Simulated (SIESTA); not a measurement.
# Re: 7 runs along one coordinate

System: Re (P6₃/mmc, 2 atoms in the cell).
Method: Kohn-Sham DFT of a periodic cell, PBE, PseudoDojo 0.4 standard, converted to PSML, no spin polarisation (SIESTA 5.4.2).

The 7 runs differ only in the geometry, by an even scaling of the cell at fixed fractional positions. The structure derives from an entry of the Crystallography Open Database.

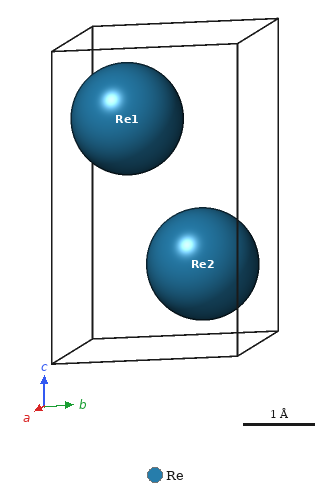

Figure 1. The structure of run 4 (spheres-only view of the cell of the calculation, seen slightly off an axis; atoms are numbered from 1 in the order of the input).

### Input of run 4
```
SystemName                      Rhenium
SystemLabel                     Re
NumberOfSpecies                 1
NumberOfAtoms                   2
%block ChemicalSpeciesLabel
  1  75 Re
%endblock ChemicalSpeciesLabel

LatticeConstant                 1.0 Ang
%block LatticeVectors
     2.7608000000     0.0000000000     0.0000000000
    -1.3804000000     2.3909229348     0.0000000000
     0.0000000000     0.0000000000     4.4582000000
%endblock LatticeVectors
AtomicCoordinatesFormat         Fractional
%block AtomicCoordinatesAndAtomicSpecies
     0.6666666667     0.3333333333     0.7500000000  1  Re
     0.3333333333     0.6666666667     0.2500000000  1  Re
%endblock AtomicCoordinatesAndAtomicSpecies

%block kgrid.MonkhorstPack
   11   0   0  0.0
    0  11   0  0.0
    0   0   6  0.0
%endblock kgrid.MonkhorstPack
XC.Functional                   GGA
XC.Authors                      PBE
PAO.BasisSize                   DZ
PAO.EnergyShift                 0.01 Ry
Mesh.Cutoff                     800 Ry
OccupationFunction              FD
ElectronicTemperature           0.05 eV
MaxSCFIterations                120
SCF.MustConverge                false
SCF.Mixer.Method                Pulay
SCF.Mixer.Weight                0.25
SCF.Mixer.History               8
SCF.DM.Tolerance                5.0e-05
SCF.H.Tolerance                 1.0e-03 eV
WriteForces                     true
Charge.Mulliken                 end
```

Command:
```bash
siesta Re.fdf > Re.out 2>&1
```

Run 5 differs from it as follows:
```diff
-     2.7608000000     0.0000000000     0.0000000000
-    -1.3804000000     2.3909229348     0.0000000000
-     0.0000000000     0.0000000000     4.4582000000
+     2.7790839766     0.0000000000     0.0000000000
+    -1.3895419883     2.4067573230     0.0000000000
+     0.0000000000     0.0000000000     4.4877253638
```

### Results, with one run withheld

```csv
run,volume per atom (Å³),"free energy per atom, from the lowest run given (meV)",pressure (GPa)
1,13.831,24.39,17.46
2,14.125,2.78,6.48
3,14.420,0.00,−3.32
4,14.714,14.72,−12.42
5,15.008,?,?
6,15.303,88.57,−27.14
7,15.597,144.41,−33.48
```

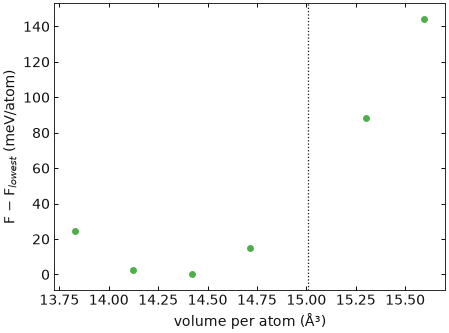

Figure 2. Free energy per atom of the runs given; the dotted line marks run 5.

Estimate the energy of run 5 from the others.

A cubic polynomial in V^(−2/3) (the Birch–Murnaghan form), fitted to the 6 runs given, misses them by at most 0.13 meV per atom. With x = V^(−2/3) − 0.16707 Å⁻², it reads F = 9.7785 − 8440.3 x + 1.6353e+06 x² + 2.3682e+06 x³ (meV per atom). At run 5 it gives 44.69 meV per atom, and the run itself gives 44.86. The slope of the fit gives a pressure −dF/dV of −20.20 GPa there, and the run prints −20.21 GPa. The fit has its minimum at 14.313 Å³ per atom, where V d²F/dV² gives 473 GPa. Cell shape and fractional positions are held, so this is the stiffness under even scaling; the relaxed bulk modulus wasn't computed.

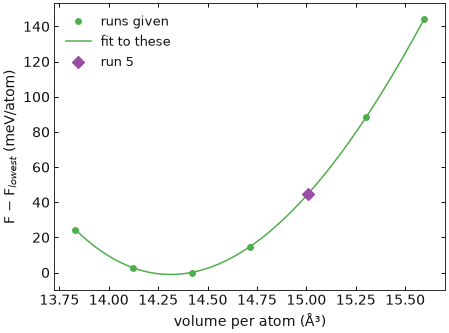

Figure 3. The fit and the withheld run.

### Some lines of the output (run 5)
```
[...]
outcell: Cell volume (Ang**3)        :     30.0165
stepf: Fermi-Dirac step function
siesta: Etot    =     -4719.223715
siesta: FreeEng =     -4719.235882
        iscf     Eharris(eV)        E_KS(eV)     FreeEng(eV)     dDmax    Ef(eV) dHmax(eV)
siesta: E_KS(eV) =            -4720.6634
siesta: E_KS - E_eggbox =     -4720.6634
siesta: Etot    =     -4720.663382
siesta: FreeEng =     -4720.675297
siesta:         Fermi =      -2.605621
siesta: Cell volume =         30.016513 Ang**3
    Orbital volume contribution        =           0.955813 eV
```

Notes: Points of doubt noted for this run: basis without polarisation orbitals; short basis over semicore shells. Spin–orbit coupling is left out, which matters for Re. With a small basis of atomic orbitals these values can differ much from converged plane-wave results.

Timing: 7 timed runs behind this (PBE single point; inputs of 2 atoms) needed 18 to 23 s of wall time each (median 20 s), on one thread of Arm Neoverse V1. The hosts were shared with other jobs.
